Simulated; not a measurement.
# RhI₃: crystal structure

RhI₃, monoclinic, space group C2/m (No. 12), a = 6.765 Å, b = 11.707 Å, c = 6.821 Å and β = 107.2°. This is the relaxed structure, by PBEsol.

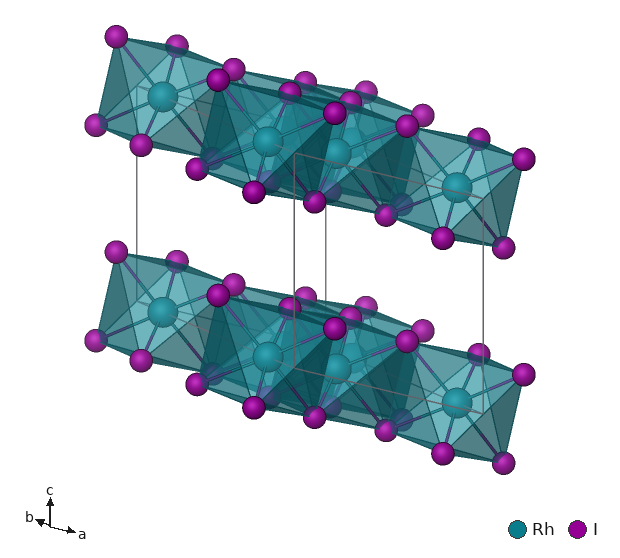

The Rh atoms sit inside the shaded polyhedra. The frame is the conventional cell. Atoms beyond the cell are drawn where they complete the neighbours of those inside.

Around each Rh lie six I, at the corners of an octahedron, 2.64–2.65 Å away. The RhI₆ octahedra share edges with one another. Each I is bound to two Rh. The bonds drawn link the atoms into layers; none run from one layer to the next.

With 4 formula units in a cell of 516.1 Å³ the density is 6.22 g/cm³. The run says nothing on whether this crystal structure is the stable one.

The run (cell relaxation, PBEsol, RhI3, 8 atoms, k-mesh 5×5×4, cutoff 420 eV) took 5.7 min on 1 thread of Arm Neoverse N1, shared host.
